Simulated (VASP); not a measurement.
# How U changes NiSb (Breithauptite)

Aim: follow the moments and the gap of NiSb (Breithauptite) as U grows. The start is a cell from a database of measured crystal structures.

Method: PBE, spin-polarised from a ferromagnetic start; plane waves and PAW (Sb, Ni), in the first sound run; inputs show where later runs differ, in VASP 6.6.1.

The database entry behind the starting cell differs from later determinations by our own check (c about 0.3 % short), so it need not match the best structure at ambient conditions.

**1. The structure**

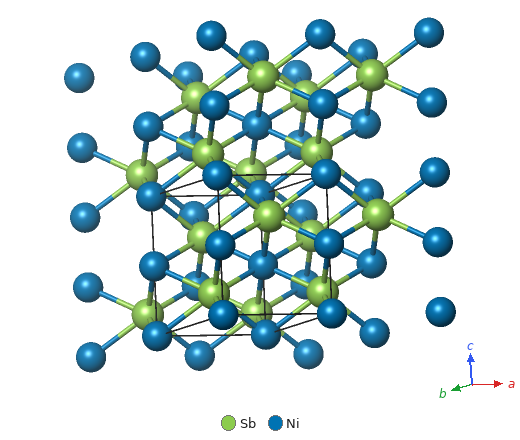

The starting structure, seen from a free direction (antimony green, nickel blue). 2×2×2 cells are drawn. Bonds to atoms that aren't drawn are left out. Some periodic images of atoms are drawn too.

As a file:

```xyz
4
Lattice="3.9280 0.0000 0.0000 -1.9640 3.4017 0.0000 0.0000 0.0000 5.1200" Properties=species:S:1:pos:R:3 pbc="T T T"
Sb    1.9640    1.1339    3.8400
Sb    0.0000    2.2678    1.2800
Ni    0.0000    0.0000    2.5600
Ni    0.0000    0.0000    0.0000
```

**2. Series over U, start order fm, U 0**

U penalises partly filled orbitals; repeating the run over U shows how far moments and gap depend on it.

File INCAR:

```
SYSTEM = NiSb
PREC = Accurate
ENCUT = 350
EDIFF = 1E-06
NELM = 150
ISMEAR = 0
SIGMA = 0.05
LREAL = .FALSE.
ALGO = Normal
GGA = PE
NBANDS = 24
ISPIN = 2
MAGMOM = 0 0 1 1
LASPH = .TRUE.
LMAXMIX = 4
LORBIT = 11
LWAVE = .FALSE.
LCHARG = .FALSE.
AMIX = 0.2
BMIX = 1E-04
AMIX_MAG = 0.8
BMIX_MAG = 1E-04
NEDOS = 1200
```

File POSCAR:

```
NiSb
1.0
    3.9280000000      0.0000000000      0.0000000000
   -1.9640000000      3.4017477861      0.0000000000
    0.0000000000      0.0000000000      5.1200000000
Sb Ni
2 2
Direct
    0.6666666667      0.3333333333      0.7500000000
    0.3333333333      0.6666666667      0.2500000000
    0.0000000000      0.0000000000      0.5000000000
    0.0000000000      0.0000000000      0.0000000000
```

File KPOINTS:

```
Automatic mesh
0
Gamma
5 5 4
0 0 0
```

PAW data sets: Sb and Ni (PBE family, release 64).

Launch:

```bash
$ mpirun -np 1 vasp_std
```

Log:

```text
[banner, memory and clock lines left out]
running    1 mpi-ranks, on    1 nodes
 distrk:  each k-point on    1 cores,    1 groups
 distr:  one band on    1 cores,    1 groups

 POSCAR found type information on POSCAR SbNi
 POSCAR found :  2 types and       4 ions
 LDA part: xc-table for (Slater+PW92), standard interpolation
 POSCAR, INCAR and KPOINTS ok, starting setup
 FFT: planning ... GRIDC
 FFT: planning ... GRID_SOFT
 FFT: planning ... GRID
 WAVECAR not read
 entering main loop
       N       E                     dE             d eps       ncg     rms          rms(c)
DAV:   1     0.140873105361E+03    0.14087E+03   -0.93791E+03  1448   0.945E+02
DAV:   2    -0.147720949816E+02   -0.15565E+03   -0.14707E+03  1544   0.235E+02
DAV:   3    -0.213890435308E+02   -0.66169E+01   -0.64902E+01  1736   0.594E+01
DAV:   4    -0.215123194159E+02   -0.12328E+00   -0.12321E+00  1656   0.816E+00
DAV:   5    -0.215164044995E+02   -0.40851E-02   -0.40850E-02  1808   0.149E+00    0.140E+01
DAV:   6    -0.208778749121E+02    0.63853E+00   -0.70651E+00  1696   0.472E+01    0.921E+00
DAV:   7    -0.203522050787E+02    0.52567E+00   -0.13628E+00  1728   0.221E+01    0.555E+00
DAV:   8    -0.202913792521E+02    0.60826E-01   -0.31385E-01  1872   0.516E+00    0.291E+00
DAV:   9    -0.202616533041E+02    0.29726E-01   -0.12082E-01  1824   0.563E+00    0.144E+00
DAV:  10    -0.202669300653E+02   -0.52768E-02   -0.11598E-02  1736   0.156E+00    0.698E-01
DAV:  11    -0.202670201691E+02   -0.90104E-04   -0.13353E-03  1768   0.328E-01    0.301E-01
DAV:  12    -0.202662724870E+02    0.74768E-03   -0.45553E-04  1960   0.305E-01    0.147E-01
DAV:  13    -0.202661762453E+02    0.96242E-04   -0.22549E-04  2208   0.151E-01    0.514E-02
DAV:  14    -0.202661759680E+02    0.27733E-06   -0.66037E-05  2104   0.595E-02    0.120E-02
DAV:  15    -0.202661779284E+02   -0.19604E-05   -0.62943E-06  1776   0.220E-02    0.132E-02
DAV:  16    -0.202661778446E+02    0.83817E-07   -0.58683E-07   936   0.959E-03
   1 F= -.20266178E+02 E0= -.20264687E+02  d E =-.298147E-02  mag=    -0.0002
```

Run time: 39 s. Hardware: 1 MPI rank of AMD EPYC 7R43, shared host; peak memory 0.14 GiB.

Lines that name or quote the potential files are left out of all logs, and their timing lines are given in words.

OUTCAR, selected parts (step 2):

```text
ion  position               nearest neighbor table
   1  0.667  0.333  0.750-   3 2.60   4 2.60   3 2.60   4 2.60   3 2.60   4 2.60   2 3.42   2 3.42
                             2 3.42   2 3.42   2 3.42   2 3.42
   2  0.333  0.667  0.250-   3 2.60   4 2.60   3 2.60   4 2.60   3 2.60   4 2.60   1 3.42   1 3.42
                             1 3.42   1 3.42   1 3.42   1 3.42
   3  0.000  0.000  0.500-   4 2.56   4 2.56   1 2.60   2 2.60   1 2.60   2 2.60   1 2.60   2 2.60

  LATTYP: Found a hexagonal cell.
 ALAT       =     3.9280000000
 C/A-ratio  =     1.3034623218

 Subroutine GETGRP returns: Found 24 space group operations
 (whereof 12 operations were pure point group operations)

The static configuration has the point symmetry D_3d.
 The point group associated with its full space group is D_6h.

 Found     15 irreducible k-points:

   k-points           NKPTS =     15   k-points in BZ     NKDIM =     15   number of bands    NBANDS=     24

   dimension x,y,z NGX =    24 NGY =   24 NGZ =   32
   dimension x,y,z NGXF=    48 NGYF=   48 NGZF=   64

   ENCUT  =  350.0 eV  25.72 Ry    5.07 a.u.   5.99  5.99  7.81*2*pi/ulx,y,z

   NELECT =      30.0000    total number of electrons

 k-points in reciprocal lattice and weights: Automatic mesh
   0.00000000  0.00000000  0.00000000       0.010
   0.20000000  0.00000000  0.00000000       0.060
   0.40000000  0.00000000  0.00000000       0.060
   0.20000000  0.20000000  0.00000000       0.060
   0.40000000  0.20000000  0.00000000       0.060
   0.00000000  0.00000000  0.25000000       0.020
   0.20000000  0.00000000  0.25000000       0.120
   0.40000000  0.00000000  0.25000000       0.120
   0.20000000  0.20000000  0.25000000       0.120
[...]
0.20000000  0.20000000  0.50000000       0.060
   0.40000000  0.20000000  0.50000000       0.060

 average (electrostatic) potential at core
       1 -82.9736       2 -82.9736       3 -81.4527       4 -81.4527

 E-fermi :  10.1081

 spin component 1
 k-point     1 :       0.0000    0.0000    0.0000
  band No.  band energies     occupation
    ...
      9       7.9410      1.00000
     10       7.9410      1.00000
     11       8.7431      1.00000
     12       8.7431      1.00000
     13      10.0626      0.90075
     14      10.6618      0.00000
     15      10.6618      0.00000
     16      12.5566      0.00000
     17      12.5566      0.00000
     18      13.2117      0.00000
    ...

 k-point     2 :       0.2000    0.0000    0.0000
  band No.  band energies     occupation
    ...
     11       8.6671      1.00000
     12       8.7175      1.00000
     13       8.7461      1.00000
     14       9.4563      1.00000
     15       9.8824      1.00000
     16      11.2808      0.00000
     17      13.1485      0.00000
     18      13.5315      0.00000
     19      14.5748      0.00000
     20      16.1174      0.00000
    ...

 k-point     3 :       0.4000    0.0000    0.0000
  band No.  band energies     occupation
    ...
     12       8.1962      1.00000
     13       8.6819      1.00000
     14       8.7536      1.00000
     15       8.9131      1.00000
     16       9.9625      0.99998
     17      11.4162      0.00000
     18      13.6093      0.00000
     19      14.0310      0.00000
     20      15.5649      0.00000
     21      15.6585      0.00000
    ...

 k-point     4 :       0.2000    0.2000    0.0000
  band No.  band energies     occupation
    ...
     11       8.1866      1.00000
     12       8.5667      1.00000
     13       8.6984      1.00000
     14       8.7419      1.00000
     15       9.4958      1.00000
     16      11.6297      0.00000
     17      11.6573      0.00000
     18      11.7486      0.00000
     19      13.9187      0.00000
     20      15.5533      0.00000
    ...

 k-point     5 :       0.4000    0.2000    0.0000
  band No.  band energies     occupation
    ...
     11       8.1239      1.00000
     12       8.4687      1.00000
     13       8.6912      1.00000
     14       8.6942      1.00000
     15       8.7383      1.00000
     16      10.3298      0.00000
     17      10.5176      0.00000
     18      11.7382      0.00000
     19      13.2873      0.00000
     20      15.1693      0.00000
    ...

 k-point     6 :       0.0000    0.0000    0.2500
  band No.  band energies     occupation
    ...
      9       7.6270      1.00000
     10       7.6270      1.00000
     11       8.4166      1.00000
     12       8.4166      1.00000
     13       9.8175      1.00000
     14      11.2695      0.00000
     15      11.2695      0.00000
     16      12.5143      0.00000
     17      12.5143      0.00000
     18      12.6088      0.00000
    ...

  Total        1.5444403      1.5444403      1.8696654      0.0000000     -0.0000000      0.0000000
  in kB       36.1691368     36.1691368     43.7855617      0.0000000     -0.0000000      0.0000000
  external PRESSURE =      38.7079451 kB  Pullay stress =       0.0000000 kB

  energy-cutoff  :      350.00
  volume of cell :       68.41
      direct lattice vectors                 reciprocal lattice vectors
     3.928000000  0.000000000  0.000000000     0.254582485  0.146983266  0.000000000
    -1.964000000  3.401747786  0.000000000     0.000000000  0.293966532  0.000000000
     0.000000000  0.000000000  5.120000000     0.000000000  0.000000000  0.195312500

 POSITION                                       TOTAL-FORCE (eV/Angst)
 -----------------------------------------------------------------------------------
      1.96400      1.13392      3.84000        -0.000000      0.000000      0.000000
     -0.00000      2.26783      1.28000         0.000000     -0.000000      0.000000
      0.00000      0.00000      2.56000        -0.000000      0.000000      0.000000
      0.00000      0.00000      0.00000        -0.000000      0.000000      0.000000
 -----------------------------------------------------------------------------------
    total drift:                               -0.000000      0.000000     -0.000000

  FREE ENERGIE OF THE ION-ELECTRON SYSTEM (eV)
  ---------------------------------------------------
  free  energy   TOTEN  =       -20.2661778446 eV

  energy  without entropy=      -20.2631963737  energy(sigma->0) =      -20.26468711

 total charge
# of ion       s       p       d       tot
------------------------------------------
    1        1.134   1.222   0.076   2.432
    2        1.134   1.222   0.076   2.432
    3        0.453   0.485   8.457   9.395
    4        0.453   0.485   8.457   9.395
--------------------------------------------------
tot          3.173   3.415  17.066  23.654

 magnetization (x)
# of ion       s       p       d       tot
------------------------------------------
    1       -0.000   0.000  -0.000   0.000
    2       -0.000   0.000  -0.000   0.000
    3        0.000   0.000   0.000   0.000
    4        0.000   0.000   0.000   0.000
--------------------------------------------------
tot         -0.000   0.000   0.000   0.001

[... 6 further parts left out ...]
```

The k-mesh is coarse for a metal.

Numbers from this step:

```
electronic cycles       : 16
electrons               : 30
free energy (TOTEN)     : -20.27 eV
energy at zero smearing : -20.26 eV
Fermi energy            : 10.11 eV
metallic                : yes
DOS at the Fermi level  : 1.884 states/eV/cell
```

The spin moment in the PAW sphere vanishes on all atoms.

The density of states has structure finer than the step of the table below, so its rows give means over 1 eV, whole bins alone (the curve runs from -12.0 to 7.94 eV). Peaks (eV: height): total -3.2: 7.11, -2.8: 10.8, -2.1: 21.0, -1.4: 13.3; Sb s -11.2: 1.45, -10.2: 1.54, -9.6: 2.28, -9.4: 1.34; Sb p -5.0: 1.17, -3.2: 1.02, 1.2: 1.50, 2.7: 1.17; Ni s -6.3: 0.754, -5.0: 0.575, 3.8: 0.772, 5.9: 0.886; Ni p 5.5: 0.553, 6.6: 0.852, 6.7: 0.607, 7.2: 0.747.

Means over bins of 0.086 eV. The density of states by energy, zero at the Fermi level; means over each step; values in states/eV/cell:

| energy (eV) | total | Sb s | Sb p | Ni s | Ni p | Ni d |
| --- | --- | --- | --- | --- | --- | --- |
| -11 | 0.876 | 0.395 | 0.0171 | 0.0701 | 0.0333 | 0.00682 |
| -10 | 1.74 | 0.894 | 0.0264 | 0.0585 | 0.0799 | 0.0623 |
| -9 | 0.769 | 0.427 | 0.00739 | 0.0160 | 0.0290 | 0.0511 |
| -8 | 0.0529 | 0.0317 | 2.4e-5 | 1.6e-5 | 0.00366 | 0.00208 |
| -7 | 0.00269 | 1.6e-4 | 5.0e-4 | 7.3e-4 | 2.7e-5 | 2.2e-4 |
| -6 | 1.49 | 0.0439 | 0.331 | 0.230 | 0.0655 | 0.131 |
| -5 | 1.82 | 0.0756 | 0.395 | 0.174 | 0.0927 | 0.315 |
| -4 | 2.94 | 0.0347 | 0.511 | 0.102 | 0.118 | 1.30 |
| -3 | 6.58 | 0.0266 | 0.712 | 0.0666 | 0.288 | 4.13 |
| -2 | 7.96 | 0.0133 | 0.127 | 0.0530 | 0.0932 | 6.94 |
| -1 | 4.18 | 0.0355 | 0.210 | 0.0435 | 0.117 | 3.32 |
| 0 | 2.30 | 0.121 | 0.294 | 0.0403 | 0.114 | 1.27 |
| 1 | 1.55 | 0.0934 | 0.333 | 0.0553 | 0.110 | 0.527 |
| 2 | 1.44 | 0.0700 | 0.355 | 0.0228 | 0.0883 | 0.453 |
| 3 | 1.42 | 0.0372 | 0.416 | 0.0733 | 0.0628 | 0.309 |
| 4 | 1.62 | 0.0561 | 0.309 | 0.177 | 0.0604 | 0.262 |
| 5 | 1.67 | 0.0339 | 0.180 | 0.231 | 0.116 | 0.184 |
| 6 | 1.89 | 0.0603 | 0.241 | 0.241 | 0.171 | 0.137 |
| 7 | 2.51 | 0.0796 | 0.203 | 0.0750 | 0.407 | 0.186 |

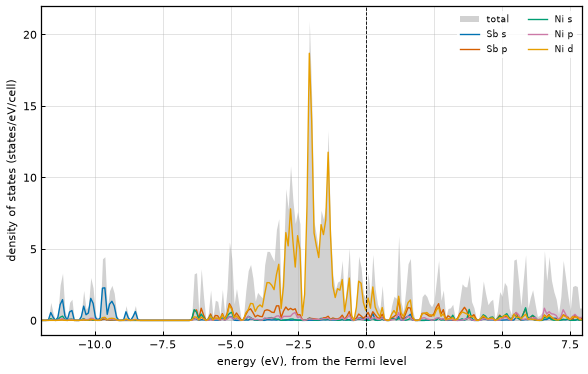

Density of states against energy.

Energy at zero smearing: -20.26469 eV.

**3. Series over U, start order AFM, U 0**

This step: PBE, spin-polarised from an antiferromagnetic start; plane waves and PAW (Sb, Ni) (VASP 6.6.1).

Edit INCAR of step 2 so:

```diff
@@ -12,3 +12,3 @@
 ISPIN = 2
-MAGMOM = 0 0 1 1
+MAGMOM = 0 0 1 -1
 LASPH = .TRUE.
```

POSCAR is that of step 2.

KPOINTS is that of step 2.

Launch:

```bash
$ mpirun -np 1 vasp_std
```

Log:

```text
[... set-up lines as in an earlier step ...]
 entering main loop
       N       E                     dE             d eps       ncg     rms          rms(c)
DAV:   1     0.140856584211E+03    0.14086E+03   -0.93795E+03  1448   0.946E+02
DAV:   2    -0.146953294599E+02   -0.15555E+03   -0.14706E+03  1536   0.235E+02
DAV:   3    -0.213700332936E+02   -0.66747E+01   -0.65414E+01  1768   0.598E+01
DAV:   4    -0.214956687937E+02   -0.12564E+00   -0.12559E+00  1648   0.820E+00
DAV:   5    -0.214998730923E+02   -0.42043E-02   -0.42042E-02  1792   0.154E+00    0.144E+01
DAV:   6    -0.209489768373E+02    0.55090E+00   -0.82535E+00  1696   0.489E+01    0.902E+00
DAV:   7    -0.203548447227E+02    0.59413E+00   -0.14295E+00  1720   0.235E+01    0.548E+00
DAV:   8    -0.203100103130E+02    0.44834E-01   -0.40798E-01  2136   0.976E+00    0.313E+00
DAV:   9    -0.202627814788E+02    0.47229E-01   -0.17032E-01  1696   0.672E+00    0.129E+00
DAV:  10    -0.202678960792E+02   -0.51146E-02   -0.25368E-02  1928   0.353E+00    0.675E-01
DAV:  11    -0.202672415307E+02    0.65455E-03   -0.24725E-03  1968   0.785E-01    0.316E-01
DAV:  12    -0.202663696385E+02    0.87189E-03   -0.70766E-04  2008   0.435E-01    0.157E-01
DAV:  13    -0.202661699141E+02    0.19972E-03   -0.49730E-04  2184   0.208E-01    0.411E-02
DAV:  14    -0.202661759655E+02   -0.60514E-05   -0.77834E-05  2032   0.118E-01    0.162E-02
DAV:  15    -0.202661782625E+02   -0.22970E-05   -0.76904E-06  1608   0.237E-02    0.166E-02
DAV:  16    -0.202661776879E+02    0.57460E-06   -0.92785E-07  1016   0.138E-02
   1 F= -.20266178E+02 E0= -.20264686E+02  d E =-.298292E-02  mag=     0.0000
```

The job ended after 39 s (1 MPI rank; peak memory 0.14 GiB).

OUTCAR, selected parts (step 3):

```text
 Found     15 irreducible k-points:

   NELECT =      30.0000    total number of electrons

 E-fermi :  10.1081

 spin component 1
 k-point     1 :       0.0000    0.0000    0.0000
  band No.  band energies     occupation
    ...
      9       7.9415      1.00000
     10       7.9415      1.00000
     11       8.7437      1.00000
     12       8.7437      1.00000
     13      10.0633      0.89751
     14      10.6619      0.00000
     15      10.6619      0.00000
     16      12.5567      0.00000
     17      12.5567      0.00000
     18      13.2117      0.00000
    ...

 k-point     2 :       0.2000    0.0000    0.0000
  band No.  band energies     occupation
    ...
     11       8.6674      1.00000
     12       8.7180      1.00000
     13       8.7467      1.00000
     14       9.4566      1.00000
     15       9.8830      1.00000
     16      11.2810      0.00000
     17      13.1485      0.00000
     18      13.5315      0.00000
     19      14.5748      0.00000
     20      16.1176      0.00000
    ...

 k-point     3 :       0.4000    0.0000    0.0000
  band No.  band energies     occupation
    ...
     12       8.1966      1.00000
     13       8.6825      1.00000
     14       8.7542      1.00000
     15       8.9136      1.00000
     16       9.9629      0.99998
     17      11.4166      0.00000
     18      13.6095      0.00000
     19      14.0311      0.00000
     20      15.5650      0.00000
     21      15.6587      0.00000
    ...

 k-point     4 :       0.2000    0.2000    0.0000
  band No.  band energies     occupation
    ...
     11       8.1871      1.00000
     12       8.5671      1.00000
     13       8.6989      1.00000
     14       8.7425      1.00000
     15       9.4964      1.00000
     16      11.6299      0.00000
     17      11.6574      0.00000
     18      11.7487      0.00000
     19      13.9190      0.00000
     20      15.5534      0.00000
    ...

  Total        1.5384200      1.5384200      1.8683905      0.0000000      0.0000000      0.0000000
  in kB       36.0281478     36.0281478     43.7557054      0.0000000      0.0000000      0.0000000
  external PRESSURE =      38.6040004 kB  Pullay stress =       0.0000000 kB

 POSITION                                       TOTAL-FORCE (eV/Angst)
 -----------------------------------------------------------------------------------
      1.96400      1.13392      3.84000         0.000000     -0.000000      0.000000
     -0.00000      2.26783      1.28000        -0.000000      0.000000      0.000000
      0.00000      0.00000      2.56000         0.000000      0.000000      0.000000
      0.00000      0.00000      0.00000         0.000000      0.000000      0.000000
 -----------------------------------------------------------------------------------
    total drift:                               -0.000000      0.000000     -0.000000

  FREE ENERGIE OF THE ION-ELECTRON SYSTEM (eV)
  ---------------------------------------------------
  free  energy   TOTEN  =       -20.2661776879 eV

  energy  without entropy=      -20.2631947656  energy(sigma->0) =      -20.26468623

 total charge
# of ion       s       p       d       tot
------------------------------------------
    1        1.134   1.223   0.076   2.432
    2        1.134   1.223   0.076   2.432
    3        0.453   0.485   8.457   9.395
    4        0.453   0.485   8.457   9.395
--------------------------------------------------
tot          3.173   3.415  17.066  23.654

 magnetization (x)
# of ion       s       p       d       tot
------------------------------------------
    1        0.000   0.000   0.000   0.000
    2        0.000   0.000   0.000   0.000
    3        0.000   0.000   0.000   0.000
    4       -0.000  -0.000  -0.000  -0.000
--------------------------------------------------
tot          0.000   0.000   0.000   0.000

[... 9 parts as in an earlier step ...]

[... 4 further parts left out ...]
```

Energy at zero smearing: -20.26469 eV.

The run ends at a pressure of 3.86 GPa.

[end of part 1 of 3]

[Lines on the potential files, build, host, timing and source positions are cut from VASP's logs without a mark.]

[Logs are printed without paths, hosts, clocks, repeated set-up lines and the standing remarks that a program may print on its own settings, such as how far it seeks lower states.]

[Hosts, paths, dates, database ids (printed as entryN), source tags and the programs' standing remarks are cut or masked in the printed files.]

[Runs that stopped without an error message from VASP are left out.]

[In band tables of VASP the shares of atoms and orbitals are scaled to a sum of 1 inside the atoms' spheres.]
